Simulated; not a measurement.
# P$_{5}$ (charge −1): single-point calculation

The run: single-point calculation of P$_{5}$, charge −1. Method and program: RKS PBE0-D4/def2-SVP.

The geometry comes from this level: PBE0-D4/def2-SVPD.

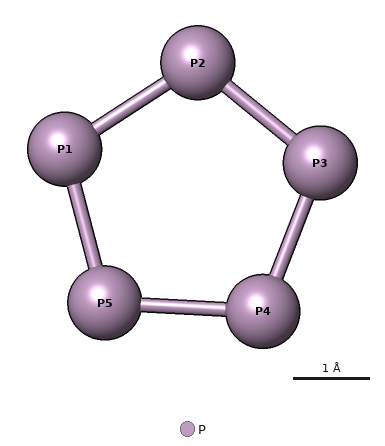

Figure 1. The structure (ball-and-stick view, seen on its broad side; atoms are numbered from 1 in the order of the input).

Input
```yaml
crystal:
  periodic: [false, false, false]
  atoms:
    - {symbol: P, position_ang: [0.305707, -0.822389, -1.559856]}
    - {symbol: P, position_ang: [1.351140, -1.148320, 0.236170]}
    - {symbol: P, position_ang: [0.529581, 0.112399, 1.705877]}
    - {symbol: P, position_ang: [-1.024066, 1.218005, 0.817851]}
    - {symbol: P, position_ang: [-1.162361, 0.640304, -1.200043]}
basis:
  gaussian: {orbitals: def2-SVP, initial_orbitals: start.molden}
total_charge: -1
hamiltonian: {xc: pbe0, dispersion: d4}
output: {orbitals: {seedname: orbitals}}
```

Hardware: 4 threads of Arm Neoverse V1, 95 GiB of memory available, shared host.

Command:
```bash
dft run in.yaml --threads 4 --pin off --events-out ev --progress --plain --max-ram 3916MiB
```

Output
```
Functional definition: PBE0
  name "PBE0"
  cite "Adamo & Barone, J. Chem. Phys. 110, 6158 (1999) doi:10.1063/1.478522"
  cite "Perdew, Burke & Ernzerhof, Phys. Rev. Lett. 77, 3865 (1996) doi:10.1103/PhysRevLett.77.3865"
  parent pbe
  parameter a = 0.25
  parameter kappa = 0.804
  parameter beta = 0.06672455060314922
  exchange = (1 - a)*pbe_x(kappa = kappa, mu = beta*pi^2/3) + a*exact_x
  correlation = pbe_c(beta = beta)
790 factors; integrals over basis functions are off by at most 1.4e-3 eV
mean field evaluation 1: about -46415.1099 eV, gradient 3.4e0 eV
mean field evaluation 2: about -46415.1841 eV, gradient 5.6e-2 eV
mean field evaluation 4: about -46415.1858 eV, gradient 3.3e-5 eV
mean field evaluation 8: about -46414.9020 eV, gradient 9.2e0 eV
mean field evaluation 16: about -46415.1858 eV, gradient 8.8e-4 eV
mean field -46415.18581639 eV, -1705.7266174095 hartree, gradient 2.0e-5 eV, S^2 0.000000; 1 other end points of the search recorded, 0 dependent functions left out
reference -46415.18583741 eV, -1705.7266181820 hartree; 38, 38 occupied and 52, 52 virtual orbitals, 790 factors
Total energy: -46415.55340080 eV, -1705.7401258873 hartree
```

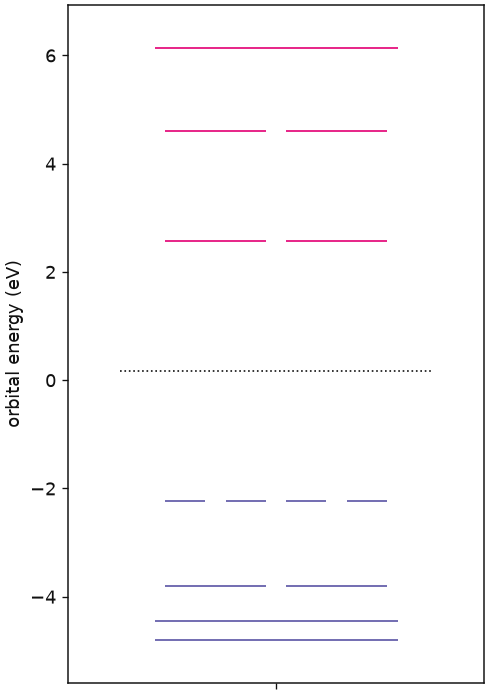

Figure 2. Orbital energies near the frontier; the dotted line parts filled from empty levels, and levels within 0.02 eV of each other stand side by side. Highest filled −2.23 eV, lowest empty 2.57 eV, 4.80 eV apart.

Summary

| quantity | value |
| --- | --- |
| outcome | converged |
| total energy | −46415.5534 eV |
| mean-field energy | −46415.1858 eV |
| dispersion energy | −0.3676 eV |
| SCF solution under orbital rotations | stable |
| HOMO | −2.23 eV |
| LUMO | 2.57 eV |
| wall time | 1.4 s (CPU time 5 s) |
| peak memory | 0.18 GiB |
